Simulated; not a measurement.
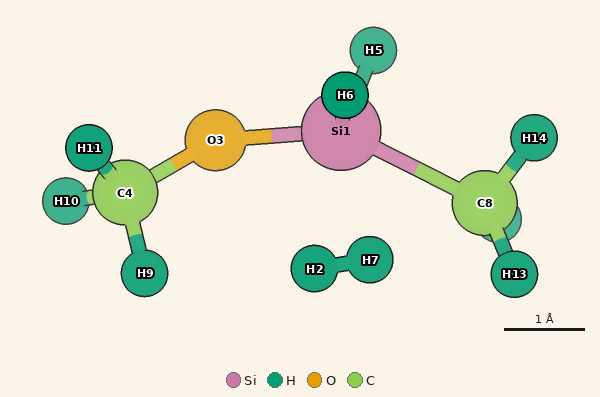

*The starting structure (ball-and-stick view, seen at a tilt; atoms are numbered from 1 in the order of the input).*

Bond lengths as drawn: C–H 1.08 to 1.11 Å, C–O 1.41 Å, C–Si 2.03 Å, H–H 0.72 Å, H–Si 1.45 to 1.50 Å and O–Si 1.67 Å.

Geometry relaxation, with input and output: C2H10OSi (part 1 of 2)

System: C2H10OSi.
Method: RKS PBE0-D4/def2-TZVP.

The geometry is a transition state displaced along its imaginary mode. The reaction was set up to form Si1–C8 and H2–H7 and to break Si1–H2 and H7–C8 (atoms counted from 1 in the order of the input); sticks are drawn by distance alone. Figures and captions count atoms from 1; the log counts them from 0 in places.

What the program printed
```
Functional definition: PBE0
  name "PBE0"
  cite "Adamo & Barone, J. Chem. Phys. 110, 6158 (1999) doi:10.1063/1.478522"
  cite "Perdew, Burke & Ernzerhof, Phys. Rev. Lett. 77, 3865 (1996) doi:10.1103/PhysRevLett.77.3865"
  parent pbe
  parameter a = 0.25
  parameter kappa = 0.804
  parameter beta = 0.06672455060314922
  exchange = (1 - a)*pbe_x(kappa = kappa, mu = beta*pi^2/3) + a*exact_x
  correlation = pbe_c(beta = beta)
1219 factors; their error is unknown
mean field evaluation 1: about -12144.2696 eV, gradient 6.6e1 eV
mean field evaluation 2: about -12136.3313 eV, gradient 8.9e1 eV
mean field evaluation 4: about -12153.3747 eV, gradient 5.0e0 eV
mean field evaluation 8: about -12153.4208 eV, gradient 5.2e-2 eV
mean field evaluation 16: about -12153.4459 eV, gradient 1.7e-5 eV
mean field -12153.44590033 eV, -446.6308989355 hartree, gradient 1.7e-5 eV, S^2 0.000000; 0 other end points of the search recorded, 0 dependent functions left out
the calculation of the forces begins
reference -12153.44593484 eV, -446.6309002037 hartree; 22, 22 occupied and 168, 168 virtual orbitals, 1219 factors
relax step   1: F+E_penalty+E_count = -12153.64846121 eV  Δ(F+E_penalty+E_count) = +0.000e0 eV  max|allowed force component| = 2.631e0 eV/Å  Δτ_max = 0.0000 Å  (27 SCF iters, accepted)
these checks for a lower state are left out or cut short: starts, cluster_reference, orbital_swaps, neighbouring_geometries, increment
1219 factors; their error is unknown
mean field -12154.14814924 eV, -446.6567061072 hartree, gradient 1.4e-5 eV, S^2 0.000000; 0 other end points of the search recorded, 0 dependent functions left out
the calculation of the forces begins
reference -12154.14818381 eV, -446.6567073776 hartree; 22, 22 occupied and 168, 168 virtual orbitals, 1219 factors
relax step   2: F+E_penalty+E_count = -12154.35227234 eV  Δ(F+E_penalty+E_count) = -7.038e-1 eV  max|allowed force component| = 9.462e-1 eV/Å  Δτ_max = 0.1941 Å  (30 SCF iters, accepted)
[... from here on the SCF iterations and repeated set-up lines of each step are left out, up to the last step ...]
relax step   3: F+E_penalty+E_count = -12154.87193525 eV  Δ(F+E_penalty+E_count) = -5.197e-1 eV  max|allowed force component| = 1.155e0 eV/Å  Δτ_max = 0.1949 Å  (27 SCF iters, accepted)
relax step   4: F+E_penalty+E_count = -12155.22720323 eV  Δ(F+E_penalty+E_count) = -3.553e-1 eV  max|allowed force component| = 5.026e-1 eV/Å  Δτ_max = 0.1948 Å  (29 SCF iters, accepted)
relax step   5: F+E_penalty+E_count = -12155.45157705 eV  Δ(F+E_penalty+E_count) = -2.244e-1 eV  max|allowed force component| = 5.663e-1 eV/Å  Δτ_max = 0.1947 Å  (29 SCF iters, accepted)
relax step   6: F+E_penalty+E_count = -12155.59736348 eV  Δ(F+E_penalty+E_count) = -1.458e-1 eV  max|allowed force component| = 6.474e-1 eV/Å  Δτ_max = 0.1931 Å  (29 SCF iters, accepted)
relax step   7: F+E_penalty+E_count = -12155.69971833 eV  Δ(F+E_penalty+E_count) = -1.024e-1 eV  max|allowed force component| = 5.321e-1 eV/Å  Δτ_max = 0.1987 Å  (28 SCF iters, accepted)
relax step   8: F+E_penalty+E_count = -12155.76755764 eV  Δ(F+E_penalty+E_count) = -6.784e-2 eV  max|allowed force component| = 3.791e-1 eV/Å  Δτ_max = 0.2000 Å  (30 SCF iters, accepted)
relax step   9: F+E_penalty+E_count = -12155.80223256 eV  Δ(F+E_penalty+E_count) = -3.467e-2 eV  max|allowed force component| = 1.899e-1 eV/Å  Δτ_max = 0.2000 Å  (28 SCF iters, accepted)
relax step  10: F+E_penalty+E_count = -12155.81339268 eV  Δ(F+E_penalty+E_count) = -1.116e-2 eV  max|allowed force component| = 5.527e-1 eV/Å  Δτ_max = 0.1927 Å  (29 SCF iters, accepted)
relax step  11: F+E_penalty+E_count = -12155.82434243 eV  Δ(F+E_penalty+E_count) = -1.095e-2 eV  max|allowed force component| = 3.597e-1 eV/Å  Δτ_max = 0.0952 Å  (29 SCF iters, accepted)
relax step  12: F+E_penalty+E_count = -12155.83407785 eV  Δ(F+E_penalty+E_count) = -9.735e-3 eV  max|allowed force component| = 1.995e-1 eV/Å  Δτ_max = 0.1198 Å  (29 SCF iters, accepted)
relax step  13: F+E_penalty+E_count = -12155.83853365 eV  Δ(F+E_penalty+E_count) = -4.456e-3 eV  max|allowed force component| = 3.948e-1 eV/Å  Δτ_max = 0.1422 Å  (29 SCF iters, accepted)
relax step  14: F+E_penalty+E_count = -12155.84937379 eV  Δ(F+E_penalty+E_count) = -1.084e-2 eV  max|allowed force component| = 2.359e-1 eV/Å  Δτ_max = 0.0885 Å  (30 SCF iters, accepted)
relax step  15: F+E_penalty+E_count = -12155.85410514 eV  Δ(F+E_penalty+E_count) = -4.731e-3 eV  max|allowed force component| = 2.109e-1 eV/Å  Δτ_max = 0.1146 Å  (29 SCF iters, accepted)
relax step  16: F+E_penalty+E_count = -12155.85949904 eV  Δ(F+E_penalty+E_count) = -5.394e-3 eV  max|allowed force component| = 1.177e-1 eV/Å  Δτ_max = 0.1999 Å  (29 SCF iters, accepted)
relax step  17: F+E_penalty+E_count = -12155.86099770 eV  Δ(F+E_penalty+E_count) = -1.499e-3 eV  max|allowed force component| = 2.168e-1 eV/Å  Δτ_max = 0.1643 Å  (29 SCF iters, accepted)
relax step  18: F+E_penalty+E_count = -12155.86583846 eV  Δ(F+E_penalty+E_count) = -4.841e-3 eV  max|allowed force component| = 2.358e-2 eV/Å  Δτ_max = 0.0880 Å  (28 SCF iters, accepted)
relax step  19: F+E_penalty+E_count = -12155.78375369 eV  Δ(F+E_penalty+E_count) = +8.208e-2 eV  max|allowed force component| = 1.611e0 eV/Å  Δτ_max = 0.1958 Å  (29 SCF iters, rejected (line search))
relax step  20: F+E_penalty+E_count = -12155.86907432 eV  Δ(F+E_penalty+E_count) = -3.236e-3 eV  max|allowed force component| = 2.025e-2 eV/Å  Δτ_max = 0.0979 Å  (28 SCF iters, accepted)
relax step  21: F+E_penalty+E_count = -12155.87032570 eV  Δ(F+E_penalty+E_count) = -1.251e-3 eV  max|allowed force component| = 1.758e-1 eV/Å  Δτ_max = 0.0975 Å  (29 SCF iters, accepted)
relax step  22: F+E_penalty+E_count = -12155.87255915 eV  Δ(F+E_penalty+E_count) = -2.233e-3 eV  max|allowed force component| = 9.240e-2 eV/Å  Δτ_max = 0.0240 Å  (30 SCF iters, accepted)
relax step  23: F+E_penalty+E_count = -12155.87407207 eV  Δ(F+E_penalty+E_count) = -1.513e-3 eV  max|allowed force component| = 1.905e-1 eV/Å  Δτ_max = 0.1567 Å  (28 SCF iters, accepted)
relax step  24: F+E_penalty+E_count = -12155.87826688 eV  Δ(F+E_penalty+E_count) = -4.195e-3 eV  max|allowed force component| = 1.412e-1 eV/Å  Δτ_max = 0.0825 Å  (29 SCF iters, accepted)
relax step  25: F+E_penalty+E_count = -12155.88263620 eV  Δ(F+E_penalty+E_count) = -4.369e-3 eV  max|allowed force component| = 5.724e-2 eV/Å  Δτ_max = 0.0976 Å  (28 SCF iters, accepted)
relax step  26: F+E_penalty+E_count = -12155.87598363 eV  Δ(F+E_penalty+E_count) = +6.653e-3 eV  max|allowed force component| = 4.261e-1 eV/Å  Δτ_max = 0.1404 Å  (28 SCF iters, rejected (line search))
relax step  27: F+E_penalty+E_count = -12155.88429258 eV  Δ(F+E_penalty+E_count) = -1.656e-3 eV  max|allowed force component| = 2.633e-2 eV/Å  Δτ_max = 0.0702 Å  (28 SCF iters, accepted)
relax step  28: F+E_penalty+E_count = -12155.88432959 eV  Δ(F+E_penalty+E_count) = -3.701e-5 eV  max|allowed force component| = 1.669e-1 eV/Å  Δτ_max = 0.0976 Å  (28 SCF iters, accepted)
relax step  29: F+E_penalty+E_count = -12155.88567389 eV  Δ(F+E_penalty+E_count) = -1.344e-3 eV  max|allowed force component| = 5.034e-2 eV/Å  Δτ_max = 0.0081 Å  (30 SCF iters, accepted)
relax step  30: F+E_penalty+E_count = -12155.88628269 eV  Δ(F+E_penalty+E_count) = -6.088e-4 eV  max|allowed force component| = 6.623e-3 eV/Å  Δτ_max = 0.0341 Å  (30 SCF iters, accepted)
relax step  31: F+E_penalty+E_count = -12155.88686544 eV  Δ(F+E_penalty+E_count) = -5.828e-4 eV  max|allowed force component| = 5.036e-2 eV/Å  Δτ_max = 0.0786 Å  (28 SCF iters, accepted)
relax step  32: F+E_penalty+E_count = -12155.88712602 eV  Δ(F+E_penalty+E_count) = -2.606e-4 eV  max|allowed force component| = 5.623e-2 eV/Å  Δτ_max = 0.0444 Å  (29 SCF iters, accepted)
relax step  33: F+E_penalty+E_count = -12155.88746300 eV  Δ(F+E_penalty+E_count) = -3.370e-4 eV  max|allowed force component| = 3.990e-2 eV/Å  Δτ_max = 0.0394 Å  (29 SCF iters, accepted)
relax step  34: F+E_penalty+E_count = -12155.88794896 eV  Δ(F+E_penalty+E_count) = -4.860e-4 eV  max|allowed force component| = 3.061e-2 eV/Å  Δτ_max = 0.0935 Å  (29 SCF iters, accepted)
relax step  35: F+E_penalty+E_count = -12155.88815072 eV  Δ(F+E_penalty+E_count) = -2.018e-4 eV  max|allowed force component| = 7.682e-2 eV/Å  Δτ_max = 0.0917 Å  (29 SCF iters, accepted)
relax step  36: F+E_penalty+E_count = -12155.88836739 eV  Δ(F+E_penalty+E_count) = -2.167e-4 eV  max|allowed force component| = 4.559e-2 eV/Å  Δτ_max = 0.0105 Å  (30 SCF iters, accepted)
relax step  37: F+E_penalty+E_count = -12155.88870046 eV  Δ(F+E_penalty+E_count) = -3.331e-4 eV  max|allowed force component| = 1.933e-2 eV/Å  Δτ_max = 0.0363 Å  (30 SCF iters, accepted)
relax step  38: F+E_penalty+E_count = -12155.88911637 eV  Δ(F+E_penalty+E_count) = -4.159e-4 eV  max|allowed force component| = 2.205e-2 eV/Å  Δτ_max = 0.0978 Å  (29 SCF iters, accepted)
relax step  39: F+E_penalty+E_count = -12155.88804170 eV  Δ(F+E_penalty+E_count) = +1.075e-3 eV  max|allowed force component| = 2.038e-1 eV/Å  Δτ_max = 0.1951 Å  (28 SCF iters, rejected (line search))
relax step  40: F+E_penalty+E_count = -12155.88951715 eV  Δ(F+E_penalty+E_count) = -4.008e-4 eV  max|allowed force component| = 4.832e-2 eV/Å  Δτ_max = 0.0942 Å  (30 SCF iters, accepted)
relax step  41: F+E_penalty+E_count = -12155.88958856 eV  Δ(F+E_penalty+E_count) = -7.141e-5 eV  max|allowed force component| = 9.891e-2 eV/Å  Δτ_max = 0.0984 Å  (30 SCF iters, accepted)
relax step  42: F+E_penalty+E_count = -12155.88991027 eV  Δ(F+E_penalty+E_count) = -3.217e-4 eV  max|allowed force component| = 5.094e-2 eV/Å  Δτ_max = 0.0057 Å  (32 SCF iters, accepted)
relax step  43: F+E_penalty+E_count = -12155.89004298 eV  Δ(F+E_penalty+E_count) = -1.327e-4 eV  max|allowed force component| = 2.979e-2 eV/Å  Δτ_max = 0.0141 Å  (30 SCF iters, accepted)
relax step  44: F+E_penalty+E_count = -12155.89032359 eV  Δ(F+E_penalty+E_count) = -2.806e-4 eV  max|allowed force component| = 1.132e-2 eV/Å  Δτ_max = 0.0405 Å  (29 SCF iters, accepted)
relax step  45: F+E_penalty+E_count = -12155.89000211 eV  Δ(F+E_penalty+E_count) = +3.215e-4 eV  max|allowed force component| = 8.594e-2 eV/Å  Δτ_max = 0.1596 Å  (27 SCF iters, rejected (line search))
relax step  46: F+E_penalty+E_count = -12155.89064535 eV  Δ(F+E_penalty+E_count) = -3.218e-4 eV  max|allowed force component| = 2.666e-2 eV/Å  Δτ_max = 0.0789 Å  (29 SCF iters, accepted)
relax step  47: F+E_penalty+E_count = -12155.89066003 eV  Δ(F+E_penalty+E_count) = -1.468e-5 eV  max|allowed force component| = 6.200e-2 eV/Å  Δτ_max = 0.0954 Å  (29 SCF iters, accepted)
relax step  48: F+E_penalty+E_count = -12155.89099410 eV  Δ(F+E_penalty+E_count) = -3.341e-4 eV  max|allowed force component| = 3.441e-2 eV/Å  Δτ_max = 0.0099 Å  (31 SCF iters, accepted)
relax step  49: F+E_penalty+E_count = -12155.89122668 eV  Δ(F+E_penalty+E_count) = -2.326e-4 eV  max|allowed force component| = 1.140e-2 eV/Å  Δτ_max = 0.0293 Å  (29 SCF iters, accepted)
relax step  50: F+E_penalty+E_count = -12155.89162595 eV  Δ(F+E_penalty+E_count) = -3.993e-4 eV  max|allowed force component| = 2.306e-2 eV/Å  Δτ_max = 0.0995 Å  (30 SCF iters, accepted)
relax step  51: F+E_penalty+E_count = -12155.89030202 eV  Δ(F+E_penalty+E_count) = +1.324e-3 eV  max|allowed force component| = 1.514e-1 eV/Å  Δτ_max = 0.1951 Å  (28 SCF iters, rejected (line search))
relax step  52: F+E_penalty+E_count = -12155.89196356 eV  Δ(F+E_penalty+E_count) = -3.376e-4 eV  max|allowed force component| = 3.298e-2 eV/Å  Δτ_max = 0.0957 Å  (29 SCF iters, accepted)
relax step  53: F+E_penalty+E_count = -12155.89209254 eV  Δ(F+E_penalty+E_count) = -1.290e-4 eV  max|allowed force component| = 4.183e-2 eV/Å  Δτ_max = 0.0544 Å  (29 SCF iters, accepted)
relax step  54: F+E_penalty+E_count = -12155.89230014 eV  Δ(F+E_penalty+E_count) = -2.076e-4 eV  max|allowed force component| = 4.850e-2 eV/Å  Δτ_max = 0.0398 Å  (30 SCF iters, accepted)
relax step  55: F+E_penalty+E_count = -12155.89252505 eV  Δ(F+E_penalty+E_count) = -2.249e-4 eV  max|allowed force component| = 3.102e-2 eV/Å  Δτ_max = 0.0627 Å  (29 SCF iters, accepted)
relax step  56: F+E_penalty+E_count = -12155.89259929 eV  Δ(F+E_penalty+E_count) = -7.424e-5 eV  max|allowed force component| = 4.007e-2 eV/Å  Δτ_max = 0.0899 Å  (30 SCF iters, accepted)
relax step  57: F+E_penalty+E_count = -12155.89271814 eV  Δ(F+E_penalty+E_count) = -1.189e-4 eV  max|allowed force component| = 3.578e-2 eV/Å  Δτ_max = 0.0107 Å  (31 SCF iters, accepted)
relax step  58: F+E_penalty+E_count = -12155.89282480 eV  Δ(F+E_penalty+E_count) = -1.067e-4 eV  max|allowed force component| = 2.710e-2 eV/Å  Δτ_max = 0.0159 Å  (30 SCF iters, accepted)
relax step  59: F+E_penalty+E_count = -12155.89297087 eV  Δ(F+E_penalty+E_count) = -1.461e-4 eV  max|allowed force component| = 1.585e-2 eV/Å  Δτ_max = 0.0542 Å  (28 SCF iters, accepted)
relax step  60: F+E_penalty+E_count = -12155.89190540 eV  Δ(F+E_penalty+E_count) = +1.065e-3 eV  max|allowed force component| = 1.222e-1 eV/Å  Δτ_max = 0.1951 Å  (28 SCF iters, rejected (line search))
relax step  61: F+E_penalty+E_count = -12155.89309582 eV  Δ(F+E_penalty+E_count) = -1.250e-4 eV  max|allowed force component| = 3.022e-2 eV/Å  Δτ_max = 0.0951 Å  (29 SCF iters, accepted)
relax step  62: F+E_penalty+E_count = -12155.89319358 eV  Δ(F+E_penalty+E_count) = -9.776e-5 eV  max|allowed force component| = 3.249e-2 eV/Å  Δτ_max = 0.0421 Å  (29 SCF iters, accepted)
relax step  63: F+E_penalty+E_count = -12155.89327625 eV  Δ(F+E_penalty+E_count) = -8.267e-5 eV  max|allowed force component| = 1.857e-2 eV/Å  Δτ_max = 0.0274 Å  (30 SCF iters, accepted)
relax step  64: F+E_penalty+E_count = -12155.89333743 eV  Δ(F+E_penalty+E_count) = -6.118e-5 eV  max|allowed force component| = 8.801e-3 eV/Å  Δτ_max = 0.0473 Å  (29 SCF iters, accepted)
relax step  65: F+E_penalty+E_count = -12155.89333079 eV  Δ(F+E_penalty+E_count) = +6.639e-6 eV  max|allowed force component| = 1.902e-2 eV/Å  Δτ_max = 0.0764 Å  (28 SCF iters, rejected (line search))
relax step  66: F+E_penalty+E_count = -12155.89336521 eV  Δ(F+E_penalty+E_count) = -2.778e-5 eV  max|allowed force component| = 9.042e-3 eV/Å  Δτ_max = 0.0373 Å  (29 SCF iters, accepted)
relax step  67: F+E_penalty+E_count = -12155.89337591 eV  Δ(F+E_penalty+E_count) = -1.070e-5 eV  max|allowed force component| = 1.080e-2 eV/Å  Δτ_max = 0.0355 Å  (30 SCF iters, accepted)
relax step  68: F+E_penalty+E_count = -12155.89338367 eV  Δ(F+E_penalty+E_count) = -7.761e-6 eV  max|allowed force component| = 9.346e-3 eV/Å  Δτ_max = 0.0067 Å  (31 SCF iters, accepted)
relax step  69: F+E_penalty+E_count = -12155.89339516 eV  Δ(F+E_penalty+E_count) = -1.149e-5 eV  max|allowed force component| = 4.774e-3 eV/Å  Δτ_max = 0.0185 Å  (29 SCF iters, accepted)
relax step  70: F+E_penalty+E_count = -12155.89340167 eV  Δ(F+E_penalty+E_count) = -6.507e-6 eV  max|allowed force component| = 1.362e-3 eV/Å  Δτ_max = 0.0258 Å  (30 SCF iters, accepted)
these checks for a lower state are left out or cut short: starts, cluster_reference, orbital_swaps, neighbouring_geometries, increment
1219 factors; their error is unknown
mean field -12155.70207965 eV, -446.7138119963 hartree, gradient 1.5e-5 eV, S^2 0.000000; 0 other end points of the search recorded, 0 dependent functions left out
the calculation of the forces begins
reference -12155.70211718 eV, -446.7138133755 hartree; 22, 22 occupied and 168, 168 virtual orbitals, 1219 factors
relax step  71: F+E_penalty+E_count = -12155.89340361 eV  Δ(F+E_penalty+E_count) = -1.939e-6 eV  max|allowed force component| = 2.331e-3 eV/Å  Δτ_max = 0.0252 Å  (30 SCF iters, accepted)
1219 factors; their error is unknown
mean field evaluation 512: about -12155.2393 eV, gradient 1.6e1 eV
```

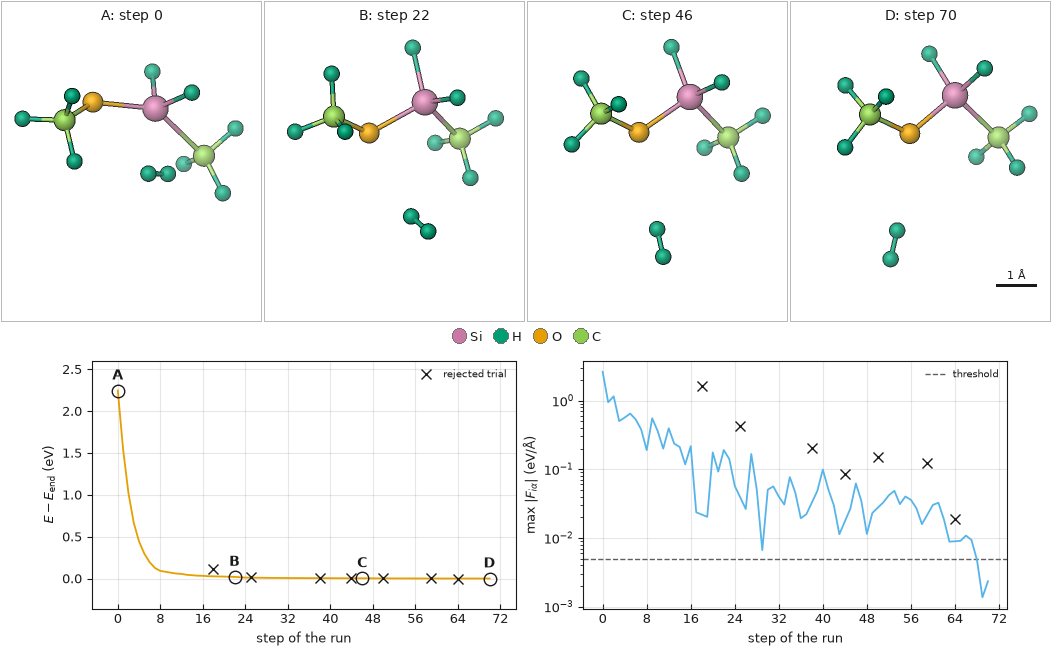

*Frames of the relaxation (ball-and-stick view, seen at a tilt) above the curves, on which the letters mark them (the first geometry is step 0 here and step 1 in the log).*

Cost: the PBE0-D4/def2-TZVP run behind this (14 atoms in its input) took 60 s on 8 threads of Intel Xeon 6975P-C. Launch command: `dft run in.yaml --threads 8 --pin off --events-out ev --progress --plain --max-ram 19148MiB`. The host was shared, so the time is rough. The program was a development build.
